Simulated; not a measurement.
## Single-point calculation of NbH2

NbH2 (3 atoms in the cell), computed with DFT PBE, scalar-relativistic, plane waves, PAW, no spin polarisation.

The structure derives from an entry of the Crystallography Open Database. Figures and captions count atoms from 1; the log counts them from 0 in places.

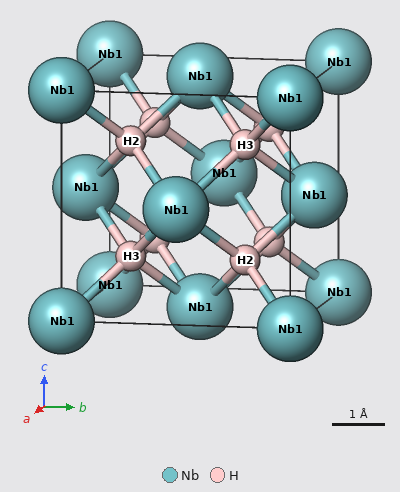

The input geometry (ball-and-stick view of the cell 4 times as large as that of the calculation, set on its symmetry axes, seen slightly off an axis; atoms are numbered from 1 in the order of the input). Near neighbours in the crystal (not all of them lie inside the picture): Nb has 8 H at 1.95 Å; H has 4 Nb at 1.95 Å.

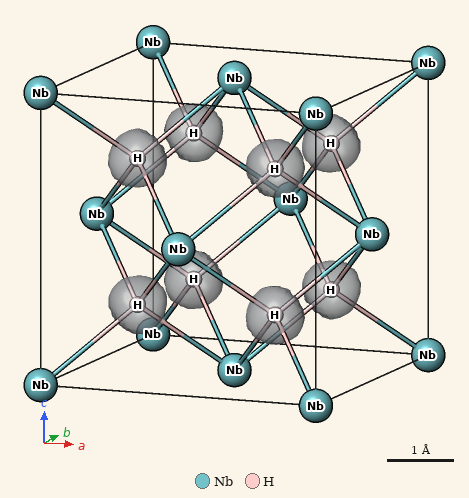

Isosurface of the electron localisation function at 0.9 (grey), seen slightly off an axis. Only the valence region is drawn (cores and ρ < 0.01 e/Å³ removed). Sticks mark near contacts. The outline is the cell set on symmetry axes. Values along the shortest contacts: Nb–H (1.95 Å): the ELF climbs to about 1 towards the hydrogen, as it does in any bond to H. In a PAW calculation such maps are meaningful between the atoms, not at the nuclei.

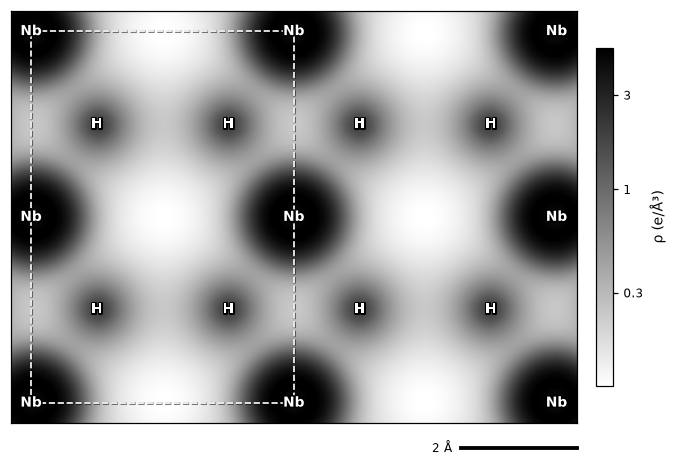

Valence pseudo-density on the (110) plane of the conventional cell. The plane passes through Nb and H nuclei. Nb–H (1.95 Å): ρ is about 0.71 e/Å³ halfway, with its minimum of 0.43 e/Å³ about 1.2 Å from Nb. Away from the nuclei the density in this plane falls to 0.1 e/Å³ at its lowest.

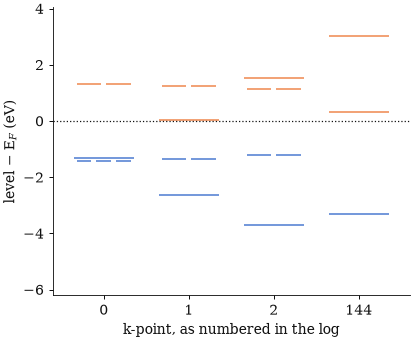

Kohn–Sham levels near the Fermi level (dotted) at the few k-points that the log prints; levels within 0.02 eV of each other stand side by side. The system is metallic on the full mesh.

The input that produced these results follows, with the program's output.

The input
```yaml
crystal:
  lattice:
    - [0.0, 2.255148703, 2.255148703]
    - [2.255148703, 0.0, 2.255148703]
    - [2.255148703, 2.255148703, 0.0]
  atoms:
    - { symbol: Nb, position: [0.0, 0.0, 0.0] }
    - { symbol: H, position: [0.25, 0.25, 0.25] }
    - { symbol: H, position: [0.75, 0.75, 0.75] }
basis:
  ecutwfc: 520.0
kpoints:
  mp_grid: { grid: [16, 16, 16] }
hamiltonian:
  xc: pbe
scf:
  occupations: { method: gaussian, width: 0.15 }
output:
  forces: true
  stress: true
  eigenvalues: true
  write_density: true
  write_potential: true
  elf: true
  volumetric_format: npy
```

Launch command:
```bash
dft run input.yaml --threads 1 --pin off --max-ram 2048MiB --backend cpu --events-out ev --progress --plain --runs-dir out
```

Output
```
Engine: dft, x86_64-unknown-linux-gnu
Pseudopotentials: kind: paw
Pseudopotential: Nb, paw, valence charge 13, recommended cutoff 420 eV (normal), Nb.paw
Pseudopotential: H, paw, valence charge 1, recommended cutoff 420 eV (normal), H.paw
Functional definition: PBE
  parameter kappa = 0.804
  parameter beta = 0.06672455060314922
  exchange = pbe_x(kappa = kappa, mu = beta*pi^2/3)
  correlation = pbe_c(beta = beta)
Crystal: 3 atoms, lattice volume = 22.938 Å³
Basis set: ecut = 520 eV, 609 PW (Γ), exchange–correlation on 48×48×48 points (8 copies of the dense FFT grid, shifted against one another)
Bands: 12, of which v1, the nominal top of the filled ones, is band 8 counted from 1 (7 counted from 0)
Symmetry: 48 space group operations
Space group: Fm-3m (ITA 225), of the structure as read, at distance tolerance 2.8e-5 Å
k-points: 145 of 4096
Non-local potential: Nb, projectors of the file, l = 0: 3, l = 1: 2, l = 2: 2, l = 3: 1
Non-local potential: H, projectors of the file, l = 0: 2, l = 1: 1
PAW form: soft (Blöchl's): semilocal exchange-correlation on the pseudo side does not see the compensation charge
PAW one-centre angular grid: Nb, 590 points (default); XC on 64 Gauss nodes
PAW one-centre angular grid: H, 110 points (default); XC on 64 Gauss nodes
Initial density: superposition of atomic densities (neutral atoms: chi_scale 0, normalization atom), corrected by the library's trained network
Initial wavefunctions: pseudopotential atomic-orbital guess
Functional: x = pbe(κ = 0.804, μ = 0.2195149727645171), c = pbe(β = 0.06672455060314922)
SCF iter   1: F=—  HF=-4584.757275 eV  |F-HF|=—  |Δ(HF+E_count)|=         —  Δρ=1.95e-3  dr2=5.97e-4  ethr=1.77e-3  ⟨swp⟩=5.0  Hψ=9425  notcnv=0
preconditioner: auto → none  [metal: Δε(μ)=0.022 eV  Ē_g=9.022 eV  σ=0.150 eV  W_gap=0.08  n_scr=8 (ndim 8)  ℏωp=20.5 eV  f_vac=0.000  D(μ)=0.92/eV (n_scr^D=8)  sad-step TF]
SCF iter   2: F=—  HF=-4584.757917 eV  |F-HF|=—  |Δ(HF+E_count)|=   6.42e-4  Δρ=1.00e-3  dr2=1.59e-4  ethr=3.98e-6  ⟨swp⟩=2.4  Hψ=3659  notcnv=0
SCF iter   3: F=—  HF=-4584.758174 eV  |F-HF|=—  |Δ(HF+E_count)|=   2.57e-4  Δρ=1.74e-4  dr2=2.87e-6  ethr=1.06e-6  ⟨swp⟩=2.0  Hψ=2218  notcnv=0
SCF iter   4: F=—  HF=-4584.758173 eV  |F-HF|=—  |Δ(HF+E_count)|=   1.39e-6  Δρ=5.64e-5  dr2=8.23e-7  ethr=1.91e-8  ⟨swp⟩=2.0  Hψ=2816  notcnv=0
iter 5 did not close the SCF: its close was put off for the readings that it lacked (scf_convergence_deferred on its scf_iter line)
SCF iter   5: F=-4584.758172 eV  HF=-4584.758172 eV  |F-HF|=5.11e-8  |Δ(HF+E_count)|=   3.36e-7  Δρ=1.16e-5  dr2=1.01e-8  ethr=5.48e-9  ⟨swp⟩=2.0  Hψ=2640  notcnv=0
SCF iter   6: F=-4584.758172 eV  HF=-4584.758172 eV  |F-HF|=3.21e-10  |Δ(HF+E_count)|=   5.40e-8  Δρ=1.24e-6  dr2=1.33e-10  ethr=6.73e-11  ⟨swp⟩=5.1  Hψ=9026  notcnv=0
SCF 1 converged in 6 iterations: F = -4584.758172 eV  dr2 = 1.33e-10
  greatest PAW one-centre occupation: 0.998 electrons in one spin orbital (limit 2), on the Nb atom at site 0 (counted from 0), in its partial waves of l = 0
SCF converged after 6 iterations
Free energy (F): -4584.758172 eV
Harris-Foulkes:  -4584.758172 eV  (|F-HF|=3.21e-10)
Internal energy: -4584.747781 eV  (E = F + TS)
E sigma→0 (E₀):  -4584.752977 eV
Entropy (-TS):   -0.010391 eV (-3.464 meV/atom)
Fermi energy:    15.789654 eV
--- Per-component energies (eV) ---
  E_band       = -95.539777
  E_kinetic    = 425.318930
  E_local      = -786.530255  (includes V_loc(G=0)·N_el)
  E_nonlocal   = 122.477433
  E_hartree    = 245.181624
  E_xc         = -195.199048
  E_vxc        = -238.574102  (∫ρ·V_xc dr)
  E_paw        = -3074.426181  (= ΣΔE_a)
  E_vpaw       = -108.594375  (= ΣTr[D̂ρ^β])
  E_aug_tail   = -0.000579  (compensation charges beyond the density's cutoff)
  E_ewald      = -1321.569705
  E_smearing   = -0.010391  (= −TS)
  E_closure    = 0.000000  (closes the sum)
  Σ components = -4584.758172   (vs F -4584.758172, Δ=0.00e0)
--- Forces (eV/Å), atoms counted from 1 ---
  atom   1  Nb    -0.00000000     0.00000000     0.00000000
  atom   2  H      0.00000000    -0.00000000     0.00000000
  atom   3  H      0.00000000     0.00000000     0.00000000
  max |Σ_I F_I| component: 2.89e-18 eV/Å
--- Stress (GPa, compression-positive) ---
        6.235333      -0.000000      -0.000000
        0.000000       6.235333       0.000000
        0.000000       0.000000       6.235333
  P = ⅓ Tr σ = 6.2353 GPa (62.353 kbar)
--- Band table (eV; the first three rows and the last of 145) ---
  k-point 0: bands = ["-39.5983", "-15.3497", "-15.3497", "-15.3497", "4.8902", "14.3745", "14.3745", "14.3745", "14.4881", "17.0937", "17.0937", "28.1649"]
  k-point 1: bands = ["-39.5946", "-15.3807", "-15.3534", "-15.3534", "5.0017", "13.1666", "14.4319", "14.4319", "15.8326", "17.0439", "17.0439", "27.1058"]
  k-point 2: bands = ["-39.5839", "-15.4682", "-15.3639", "-15.3639", "5.3208", "12.0783", "14.5815", "14.5815", "16.9355", "16.9355", "17.3141", "25.8518"]
  k-point 144: bands = ["-39.4663", "-15.8580", "-15.8580", "-15.6131", "9.1931", "9.1931", "12.4887", "16.1260", "18.7962", "20.8456", "20.8456", "22.5601"]
```

Summary

```tsv
quantity	value
outcome	converged
space group (tolerance 0.01 Å)	Fm-3m (225)
electrons treated	15
free energy	−4584.7582 eV
Fermi energy	15.790 eV
gap on the k-point mesh	none (metallic)
pressure	6.24 GPa
largest force (length of the vector)	under 0.001 eV/Å
hardware	1 thread of Intel Xeon (Granite Rapids), 64 GiB of memory available, shared host
wall time	1.8 s
peak memory	0.4 GiB
```

The cell is under a pressure of 6.2 GPa at this level, so it is not at its equilibrium volume.
